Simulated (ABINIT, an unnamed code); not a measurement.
# CsCaH3 (Pm-3m): the gap against temperature, part 2 of 5

Aim: how phonons shift the band gap of CsCaH3 (Pm-3m), at zero temperature and above.

ABINIT 10.8.3; DFT LDA, scalar-relativistic, plane waves, PseudoDojo norm-conserving pseudopotentials.

So far, gap on the k-mesh (eV): step 4 (empty bands) 2.67. The relaxed cell has a = 4.467 Å (conventional setting).

### 7. Linear response at Γ

The zone centre is solved again, so that all wavevectors share one k mesh.

The input, dfpt_gamma.abi:

```
ndtset 2

# common to the responses
getwfk_filepath "gso_WFK"
kptopt 2
nqpt 1
qpt 0.0 0.0 0.0
asr 0
chneut 0

# d/dk
rfelfd1 2
rfdir1 1 1 1
iscf1 -3
tolwfr1 1.0d-20

# displacements, field
rfphon2 1
rfatpol2 1 5
rfdir2 1 1 1
rfelfd2 3
getddk2 1
tolvrs2 1.0d-10
prtwf2 0
prtpot2 1

# basis, mesh and filling
ecut 31.0
ngkpt 4 4 4
nshiftk 1
shiftk 0.0 0.0 0.0
istwfk *1
occopt 1
nband 11
nstep 100
diemac 9.0
prtebands 0
prtgsr 0
useylm 1

# cell and atoms
acell 8.441240568 8.441240568 8.441240568
rprim 
    1.0 0.0 0.0
    0.0 1.0 0.0
    0.0 0.0 1.0
ntypat 3
znucl 55 20 1
natom 5
typat 1 2 3 3 3
xred 
    0.0 0.0 0.0
    0.5 0.5 0.5
    0.5 0.0 0.5
    0.0 0.5 0.5
    0.5 0.5 0.0
pp_dirpath "./pseudo"
pseudos "Cs.upf, Ca.upf, H.upf"
```

Run with:

```
> OMP_NUM_THREADS=1 mpirun -n 4 abinit dfpt_gamma.abi > dfpt_gamma.log
```

Numbers of over 12 decimals in the logs are rounded to 6 here.

dfpt_gamma.abo, the main output file:

```text
[banners, grids, parts of the stress and lines that vanish by symmetry left out]
- input  file    -> dfpt_gamma.abi
- output file    -> dfpt_gamma.abo
- root for input  files -> dfpt_gammai
[...]
DATASET    1 : space group Pm -3 m (#221); Bravais cP (primitive cubic)
[...]
nfft =       91125          nkpt =          36
[...]
DATASET    2 : space group Pm -3 m (#221); Bravais cP (primitive cubic)
[...]
nfft =       91125          nkpt =          36
[...]
== DATASET  1 ==================================================================
[...]
cutoff_energies: {ecut:  31.0, pawecutdg:  -1.0, }
[...]
-  1.00000   1.00000  180309                  znucl, zion, pspdat
[...]
Perturbation : derivative vs k along direction   1
[...]
-ETOT  1  -12.221113275907     -1.222E+01 1.749E-01 0.000E+00
 ETOT  2  -12.270354488297     -4.924E-02 2.849E-03 0.000E+00
 ETOT  3  -12.271175437177     -8.209E-04 1.613E-04 0.000E+00
[...]
Phonon energies in Hartree :
[...]
Phonon frequencies in cm-1    :
- -5.959104E-01 -5.959102E-01 -4.875132E-01  1.173124E+02  1.173124E+02
-  1.179915E+02  4.322764E+02  4.322764E+02  4.322764E+02  4.606792E+02
-  4.606792E+02  6.815948E+02  1.110264E+03  1.110264E+03  1.196268E+03
  Phonon at Gamma, with non-analyticity in the
[...]
Phonon energies in Hartree :
[...]
Phonon frequencies in cm-1    :
- -5.959104E-01 -5.959096E-01 -4.875139E-01  1.173124E+02  1.173124E+02
-  1.179915E+02  4.322764E+02  4.322764E+02  4.322764E+02  4.606792E+02
-  4.606792E+02  6.815948E+02  1.110264E+03  1.110264E+03  1.196268E+03
  Phonon at Gamma, with non-analyticity in the
[...]
Phonon energies in Hartree :
[...]
Phonon frequencies in cm-1    :
- -5.959102E-01 -5.959096E-01 -4.875141E-01  1.173124E+02  1.173124E+02
-  1.179915E+02  4.322764E+02  4.322764E+02  4.322764E+02  4.606792E+02
-  4.606792E+02  6.815948E+02  1.110264E+03  1.110264E+03  1.196268E+03
[...]
fcart2     0.0000000000E+00  0.0000000000E+00  0.0000000000E+00
           strten2     0.0000000000E+00  0.0000000000E+00  0.0000000000E+00
================================================================================
```

The job ended (4 MPI ranks of Intel Xeon Platinum 8488C (Sapphire Rapids), shared host).

Numbers from this step:

- miss of the charge sum rule: 0.01933 e
- largest acoustic frequency at the zone centre before the sum rule: -0.6 cm⁻¹
- lowest optical zone-centre mode: 117.3 cm⁻¹
- mean high-frequency dielectric constant: 3.889
- largest Born charge in size (third of the trace): 1.930 e

Born charge (rows field, columns displacement), before the sum rule (e), principal values of the symmetric part by kind of site:

```tsv
atom	atoms with these values	low	middle	high	mean
Cs1	1	1.09	1.09	1.09	1.09
Ca2	1	1.93	1.93	1.93	1.93
H3	3	-1.10	-0.97	-0.97	-1.01
```

In full for H3:

```
-0.97  0.00  0.00
 0.00 -1.10  0.00
 0.00  0.00 -0.97
```

The acoustic modes at Γ come out as far as 0.6 cm⁻¹ from zero, where they should vanish, a small numerical error; the Born charges miss their sum rule by 0.019 e, which is good.

### 8. Phonons on a q mesh

Linear response treats each wavevector of the 2×2×2 mesh in the unit cell; the first-order potentials are kept for the electron-phonon matrix elements.

The input, dfpt_q.abi:

```
ndtset 3

# wavevectors
qpt1 0.5 0.0 0.0
qpt2 0.5 0.5 0.0
qpt3 0.5 0.5 0.5

# displacements
getwfk_filepath "gso_WFK"
getwfq_filepath "gso_WFK"
kptopt 3
nqpt 1
rfphon 1
rfatpol 1 5
rfdir 1 1 1
tolvrs 1.0d-10
prtwf 0
prtpot 1

# basis, mesh and filling
ecut 31.0
ngkpt 4 4 4
nshiftk 1
shiftk 0.0 0.0 0.0
istwfk *1
occopt 1
nband 11
nstep 100
diemac 9.0
prtebands 0
prtgsr 0
useylm 1

# cell and atoms
acell 8.441240568 8.441240568 8.441240568
rprim 
    1.0 0.0 0.0
    0.0 1.0 0.0
    0.0 0.0 1.0
ntypat 3
znucl 55 20 1
natom 5
typat 1 2 3 3 3
xred 
    0.0 0.0 0.0
    0.5 0.5 0.5
    0.5 0.0 0.5
    0.0 0.5 0.5
    0.5 0.5 0.0
pp_dirpath "./pseudo"
pseudos "Cs.upf, Ca.upf, H.upf"
```

Run with:

```
> OMP_NUM_THREADS=1 mpirun -n 4 abinit dfpt_q.abi > dfpt_q.log
```

dfpt_q.abo, the main output file:

```text
[banners, grids, parts of the stress and lines that vanish by symmetry left out]
- input  file    -> dfpt_q.abi
- output file    -> dfpt_q.abo
- root for input  files -> dfpt_qi
[...]
DATASET    1 : space group Pm -3 m (#221); Bravais cP (primitive cubic)
[...]
nfft =       91125          nkpt =          64
[...]
DATASET    2 : space group Pm -3 m (#221); Bravais cP (primitive cubic)
[...]
nfft =       91125          nkpt =          64
[...]
DATASET    3 : space group Pm -3 m (#221); Bravais cP (primitive cubic)
[...]
nfft =       91125          nkpt =          64
[...]
== DATASET  1 ==================================================================
[...]
cutoff_energies: {ecut:  31.0, pawecutdg:  -1.0, }
[...]
Perturbation : displacement of atom   1   along direction   1
[...]
-ETOT  1   2.313093     -8.202E+02 1.467E+00 4.417E+01
 ETOT  2   2.089573     -2.235E-01 3.742E-03 5.294E+00
 ETOT  3   2.086050     -3.523E-03 8.698E-05 3.259E+00
 ETOT  4   2.085843     -2.065E-04 2.476E-06 4.272E-01
 ETOT  5   2.085824     -1.928E-05 8.504E-08 3.437E-02
[...]
At SCF step   11       vres2   =  6.00E-11 < tolvrs=  1.00E-10 =>converged.
[...]
Perturbation : displacement of atom   1   along direction   2
[...]
-ETOT  1   1.538987     -6.816E+02 1.528E+00 8.326E+00
[...]
At SCF step   10       vres2   =  1.03E-12 < tolvrs=  1.00E-10 =>converged.
[...]
Perturbation : displacement of atom   2   along direction   1
[...]
-ETOT  1   9.637777     -3.381E+03 1.401E+01 1.138E+04
[...]
At SCF step   11       vres2   =  6.00E-11 < tolvrs=  1.00E-10 =>converged.
[...]
Perturbation : displacement of atom   2   along direction   2
[...]
-ETOT  1   7.758843     -3.211E+03 1.388E+01 3.554E+02
[...]
At SCF step   11       vres2   =  5.85E-12 < tolvrs=  1.00E-10 =>converged.
[...]
Perturbation : displacement of atom   3   along direction   1
[...]
-ETOT  1   2.586472     -7.103E+01 1.552E-01 2.336E+04
[...]
Perturbation : displacement of atom   3   along direction   2
[...]
-ETOT  1   4.161880     -7.214E+01 4.077E-01 2.496E+03
[...]
Perturbation : displacement of atom   3   along direction   3
[...]
-ETOT  1   1.238086     -7.066E+01 1.942E-01 1.767E+03
[...]
Perturbation : displacement of atom   4   along direction   1
[...]
-ETOT  1   6.309991     -7.172E+01 2.147E-01 2.873E+04
[...]
Perturbation : displacement of atom   4   along direction   2
[...]
-ETOT  1   1.146866     -7.075E+01 1.657E-01 1.612E+03
[...]
Phonon wavevector (reduced coordinates) :  0.50000  0.00000  0.00000
 Phonon energies in Hartree :
[...]
Phonon frequencies in cm-1    :
-  5.955310E+01  5.955310E+01  7.501395E+01  1.122102E+02  1.122102E+02
-  1.903835E+02  4.886720E+02  4.886720E+02  4.988069E+02  4.988069E+02
-  5.044079E+02  7.124521E+02  1.109626E+03  1.109626E+03  1.232470E+03
[...]
== DATASET  2 ==================================================================
[...]
cutoff_energies: {ecut:  31.0, pawecutdg:  -1.0, }
[...]
Perturbation : displacement of atom   1   along direction   1
[...]
-ETOT  1   2.100432     -7.532E+02 1.469E+00 6.148E+02
[...]
Perturbation : displacement of atom   1   along direction   3
[...]
-ETOT  1   1.420762     -6.768E+02 1.445E+00 8.039E+00
[...]
Perturbation : displacement of atom   2   along direction   1
[...]
-ETOT  1   8.152656     -3.299E+03 1.400E+01 2.940E+02
[...]
Perturbation : displacement of atom   2   along direction   3
[...]
-ETOT  1   7.712822     -3.205E+03 1.389E+01 2.628E+02
[...]
Perturbation : displacement of atom   3   along direction   1
[...]
-ETOT  1   1.913894     -7.087E+01 8.751E-02 7.908E+03
[...]
Perturbation : displacement of atom   3   along direction   2
[...]
-ETOT  1   5.631995     -7.156E+01 2.066E-01 1.194E+04
[...]
Perturbation : displacement of atom   3   along direction   3
[...]
-ETOT  1   1.255105     -7.058E+01 7.282E-02 1.524E+03
[...]
Perturbation : displacement of atom   5   along direction   1
[...]
-ETOT  1   1.561314     -7.122E+01 3.245E-01 6.356E+03
[...]
Perturbation : displacement of atom   5   along direction   3
[...]
-ETOT  1   4.144539     -7.210E+01 3.500E-01 2.225E+03
[...]
Phonon wavevector (reduced coordinates) :  0.50000  0.50000  0.00000
 Phonon energies in Hartree :
[...]
Phonon frequencies in cm-1    :
-  5.840345E+01  6.325962E+01  6.325962E+01  1.221021E+02  1.973769E+02
-  1.973769E+02  4.145078E+02  4.868678E+02  4.868678E+02  5.310357E+02
-  5.310357E+02  7.056530E+02  1.108227E+03  1.136732E+03  1.277851E+03
[...]
== DATASET  3 ==================================================================
[...]
cutoff_energies: {ecut:  31.0, pawecutdg:  -1.0, }
[...]
Perturbation : displacement of atom   1   along direction   1
[...]
-ETOT  1   1.966050     -7.276E+02 1.452E+00 4.644E+02
[...]
Perturbation : displacement of atom   2   along direction   1
[...]
-ETOT  1   8.337419     -3.268E+03 1.399E+01 1.960E+02
[...]
Perturbation : displacement of atom   3   along direction   1
[...]
-ETOT  1   1.403919     -7.106E+01 1.576E-01 3.674E+03
[...]
At SCF step   11       vres2   =  2.05E-12 < tolvrs=  1.00E-10 =>converged.
[...]
Perturbation : displacement of atom   3   along direction   2
[...]
-ETOT  1   5.356129     -7.152E+01 1.858E-01 7.913E+03
[...]
ETOT 10   3.875000     -2.544E-12 9.721E-14 1.436E-10
 ETOT 11   3.875000      9.095E-13 4.846E-15 3.176E-11
 At SCF step   11       vres2   =  3.18E-11 < tolvrs=  1.00E-10 =>converged.
[...]
Phonon wavevector (reduced coordinates) :  0.50000  0.50000  0.50000
 Phonon energies in Hartree :
[...]
Phonon frequencies in cm-1    :
-  6.872068E+01  6.872068E+01  6.872068E+01  2.077804E+02  2.077804E+02
-  2.077804E+02  3.740862E+02  3.740862E+02  3.740862E+02  5.949570E+02
-  5.949570E+02  5.949570E+02  1.137774E+03  1.137774E+03  1.299265E+03
[...]
strten2     0.0000000000E+00  0.0000000000E+00  0.0000000000E+00
           strten3     0.0000000000E+00  0.0000000000E+00  0.0000000000E+00
================================================================================
```

Read from the output:

* lowest mode on the q mesh (acoustic ones at the zone centre apart): 58.4 cm⁻¹

Frequencies (cm⁻¹) before the sum rule at the irreducible wavevectors but Γ, which is solved apart; negative means imaginary. Frequencies by wavevector:

```tsv
q (fractions)	star	mode 1	mode 2	mode 3	mode 4	mode 13	mode 14	mode 15
0.5 0 0	3	59.55	59.55	75.01	112.2	1110	1110	1232
0.5 0.5 0	3	58.4	63.26	63.26	122.1	1108	1137	1278
0.5 0.5 0.5	1	68.72	68.72	68.72	207.8	1138	1138	1299
```

### 9. Dispersion

anaddb transforms the dynamical matrices to force constants, with the dipole-dipole part treated apart, and back along the path; points of the mesh come back as solved, but for the sum rule and, in polar crystals, the LO-TO term at Γ; the rest is interpolation.

The input, anaddb.abi:

```
ddb_filepath "all_DDB"
output_file "anaddb.abo"
outdata_prefix "anaddb"
ifcflag 1
ngqpt 2 2 2
nqshft 1
q1shft 0.0 0.0 0.0
asr 1
chneut 1
dipdip 1
dipquad 0
quadquad 0
enunit 0
eivec 0
nph1l 62
qph1l 
    0.0 5.0d-06 0.0 1.0
    0.0 0.05 0.0 1.0
    0.0 0.1 0.0 1.0
    0.0 0.15 0.0 1.0
    0.0 0.2 0.0 1.0
    0.0 0.25 0.0 1.0
    0.0 0.3 0.0 1.0
    0.0 0.35 0.0 1.0
    0.0 0.4 0.0 1.0
    0.0 0.45 0.0 1.0
    0.0 0.5 0.0 1.0
    0.05 0.5 0.0 1.0
    0.1 0.5 0.0 1.0
    0.15 0.5 0.0 1.0
    0.2 0.5 0.0 1.0
    0.25 0.5 0.0 1.0
    0.3 0.5 0.0 1.0
    0.35 0.5 0.0 1.0
    0.4 0.5 0.0 1.0
    0.45 0.5 0.0 1.0
    0.5 0.5 0.0 1.0
    0.45 0.45 0.0 1.0
    0.4 0.4 0.0 1.0
    0.35 0.35 0.0 1.0
    0.3 0.3 0.0 1.0
    0.25 0.25 0.0 1.0
    0.2 0.2 0.0 1.0
    0.15 0.15 0.0 1.0
    0.1 0.1 0.0 1.0
    0.05 0.05 0.0 1.0
    5.0d-06 5.0d-06 5.0d-06 1.0
    0.05 0.05 0.05 1.0
    0.1 0.1 0.1 1.0
    0.15 0.15 0.15 1.0
    0.2 0.2 0.2 1.0
    0.25 0.25 0.25 1.0
    0.3 0.3 0.3 1.0
    0.35 0.35 0.35 1.0
    0.4 0.4 0.4 1.0
    0.45 0.45 0.45 1.0
    0.5 0.5 0.5 1.0
    0.45 0.5 0.45 1.0
    0.4 0.5 0.4 1.0
    0.35 0.5 0.35 1.0
    0.3 0.5 0.3 1.0
    0.25 0.5 0.25 1.0
    0.2 0.5 0.2 1.0
    0.15 0.5 0.15 1.0
    0.1 0.5 0.1 1.0
    0.05 0.5 0.05 1.0
    0.0 0.5 0.0 1.0
    0.5 0.5 0.5 1.0
    0.5 0.5 0.45 1.0
    0.5 0.5 0.4 1.0
    0.5 0.5 0.35 1.0
    0.5 0.5 0.3 1.0
    0.5 0.5 0.25 1.0
    0.5 0.5 0.2 1.0
    0.5 0.5 0.15 1.0
    0.5 0.5 0.1 1.0
    0.5 0.5 0.05 1.0
    0.5 0.5 0.0 1.0
```

The input, mrgddb.in:

```
all_DDB
merged
4
dfpt_gammao_DS2_DDB
dfpt_qo_DS1_DDB
dfpt_qo_DS2_DDB
dfpt_qo_DS3_DDB
```

Run with:

```
> mrgddb < mrgddb.in > mrgddb.log
> OMP_NUM_THREADS=1 anaddb anaddb.abi > anaddb.log
```

anaddb.abo, the main output file:

```text
[banners, grids, parts of the stress and lines that vanish by symmetry left out]
-outvars_anaddb: echo values of input variables ----------------------

 Flags :
[...]
Dielectric Tensor and Effective Charges
[...]
Effective charge tensors after
[...]
Phonon wavevector (reduced coordinates) :  0.00000  0.00001  0.00000
 Phonon energies in Hartree :
[...]
Phonon frequencies in cm-1    :
-  0.000000E+00  0.000000E+00  0.000000E+00  1.173174E+02  1.173174E+02
-  1.179659E+02  4.322762E+02  4.322762E+02  4.322762E+02  4.606790E+02
-  4.606790E+02  6.804540E+02  1.110264E+03  1.110264E+03  1.195564E+03
[...]
Phonon wavevector (reduced coordinates) :  0.00000  0.05000  0.00000
 Phonon energies in Hartree :
[...]
Phonon frequencies in cm-1    :
-  9.348952E+00  9.348952E+00  1.620593E+01  1.172404E+02  1.172404E+02
-  1.200361E+02  4.337255E+02  4.337255E+02  4.341895E+02  4.616525E+02
-  4.616525E+02  6.812691E+02  1.110248E+03  1.110248E+03  1.196444E+03
[...]
Phonon wavevector (reduced coordinates) :  0.00000  0.10000  0.00000
 Phonon energies in Hartree :
[...]
Phonon frequencies in cm-1    :
-  1.843744E+01  1.843744E+01  3.088886E+01  1.170055E+02  1.170055E+02
-  1.260445E+02  4.379071E+02  4.379071E+02  4.396937E+02  4.644679E+02
-  4.644679E+02  6.836262E+02  1.110200E+03  1.110200E+03  1.199006E+03
[...]
Phonon wavevector (reduced coordinates) :  0.00000  0.15000  0.00000
 Phonon energies in Hartree :
[...]
Phonon frequencies in cm-1    :
-  2.702805E+01  2.702805E+01  4.310395E+01  1.166050E+02  1.166050E+02
-  1.352748E+02  4.443507E+02  4.443507E+02  4.481278E+02  4.688243E+02
-  4.688243E+02  6.872716E+02  1.110127E+03  1.110127E+03  1.203016E+03
[...]
Phonon wavevector (reduced coordinates) :  0.00000  0.20000  0.00000
 Phonon energies in Hartree :
[...]
Phonon frequencies in cm-1    :
-  3.492031E+01  3.492031E+01  5.271151E+01  1.160375E+02  1.160375E+02
-  1.464561E+02  4.523568E+02  4.523568E+02  4.585275E+02  4.742617E+02
[...]
Phonon wavevector (reduced coordinates) :  0.00000  0.25000  0.00000
 Phonon energies in Hartree :
[...]
Phonon frequencies in cm-1    :
[...]
Phonon wavevector (reduced coordinates) :  0.00000  0.30000  0.00000
 Phonon energies in Hartree :
[...]
Phonon frequencies in cm-1    :
[...]
Phonon wavevector (reduced coordinates) :  0.00000  0.35000  0.00000
 Phonon energies in Hartree :
[...]
Phonon frequencies in cm-1    :
[...]
Phonon wavevector (reduced coordinates) :  0.00000  0.40000  0.00000
 Phonon energies in Hartree :
[...]
Phonon frequencies in cm-1    :
[...]
Phonon wavevector (reduced coordinates) :  0.00000  0.45000  0.00000
 Phonon energies in Hartree :
[...]
Phonon frequencies in cm-1    :
[...]
Phonon wavevector (reduced coordinates) :  0.00000  0.50000  0.00000
 Phonon energies in Hartree :
[...]
Phonon frequencies in cm-1    :
[...]
Phonon wavevector (reduced coordinates) :  0.05000  0.50000  0.00000
 Phonon energies in Hartree :
[...]
Phonon frequencies in cm-1    :
[...]
Phonon wavevector (reduced coordinates) :  0.10000  0.50000  0.00000
 Phonon energies in Hartree :
[...]
Phonon frequencies in cm-1    :
[...]
Phonon wavevector (reduced coordinates) :  0.15000  0.50000  0.00000
 Phonon energies in Hartree :
[...]
Phonon frequencies in cm-1    :
[...]
Phonon frequencies in cm-1    :
[...]
Phonon wavevector (reduced coordinates) :  0.25000  0.25000  0.25000
 Phonon energies in Hartree :
[...]
Phonon frequencies in cm-1    :
[...]
-  1.648547E+02  4.351296E+02  4.416708E+02  4.416708E+02  5.554094E+02
-  5.554094E+02  6.775321E+02  1.123510E+03  1.123510E+03  1.243990E+03
  Phonon wavevector (reduced coordinates) :  0.30000  0.30000  0.30000
 Phonon energies in Hartree :
[...]
Phonon frequencies in cm-1    :
-  6.311731E+01  6.311731E+01  6.421375E+01  1.784774E+02  1.784774E+02
-  1.793231E+02  4.231573E+02  4.272517E+02  4.272517E+02  5.737780E+02
-  5.737780E+02  6.603541E+02  1.128213E+03  1.128213E+03  1.261352E+03
  Phonon wavevector (reduced coordinates) :  0.35000  0.35000  0.35000
 Phonon energies in Hartree :
[...]
Phonon frequencies in cm-1    :
-  6.478375E+01  6.573582E+01  6.573582E+01  1.904172E+02  1.904172E+02
[...]
Phonon wavevector (reduced coordinates) :  0.40000  0.40000  0.40000
 Phonon energies in Hartree :
[...]
Phonon frequencies in cm-1    :
[...]
Phonon wavevector (reduced coordinates) :  0.45000  0.45000  0.45000
 Phonon energies in Hartree :
[...]
Phonon frequencies in cm-1    :
[...]
Phonon wavevector (reduced coordinates) :  0.50000  0.50000  0.50000
 Phonon energies in Hartree :
[...]
Phonon wavevector (reduced coordinates) :  0.50000  0.50000  0.05000
 Phonon energies in Hartree :
[...]
Phonon frequencies in cm-1    :
[...]
Phonon wavevector (reduced coordinates) :  0.50000  0.50000  0.00000
 Phonon energies in Hartree :
[...]
Phonon frequencies in cm-1    :
[...]
-  1.973807E+02  4.145076E+02  4.868677E+02  4.868677E+02  5.310356E+02
-  5.310356E+02  7.056529E+02  1.108227E+03  1.136732E+03  1.277851E+03
-
```

Hardware: 1 thread.

Read from the output:

| Quantity | Value |
| --- | --- |
| lowest frequency on the path | 0 cm⁻¹ |

Anaddb, dipole-dipole term. The phonon branches at the labelled points (cm⁻¹):

```tsv
point	branch 1	branch 2	branch 3	branch 4	branch 12	branch 13	branch 14	branch 15
Γ	0	0	0	117	680	1110	1110	1196
X	60	60	75	112	712	1110	1110	1232
M	58	63	63	122	706	1108	1137	1278
Γ	0	0	0	117	680	1110	1110	1196
R	69	69	69	208	595	1138	1138	1299
X	60	60	75	112	712	1110	1110	1232
jump to R	69	69	69	208	595	1138	1138	1299
M	58	63	63	122	706	1108	1137	1278
```

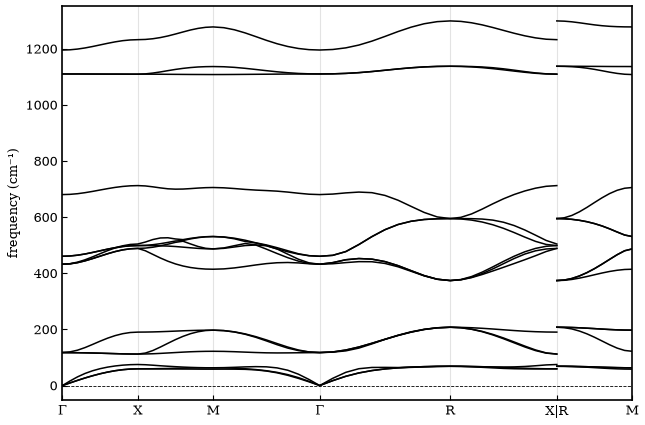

Phonon branches along the path.

All branches are real along the path.

(Continued in part 3 of 5.)

[Host names and launcher messages were left out of these logs when they were recorded.]

[Logs are printed without paths, hosts, clocks, repeated set-up lines and the standing remarks that a program may print on its own settings, such as how far it seeks lower states.]

[Hosts, paths, dates, database ids (printed as entryN), source tags and the programs' standing remarks are cut or masked in the printed files.]
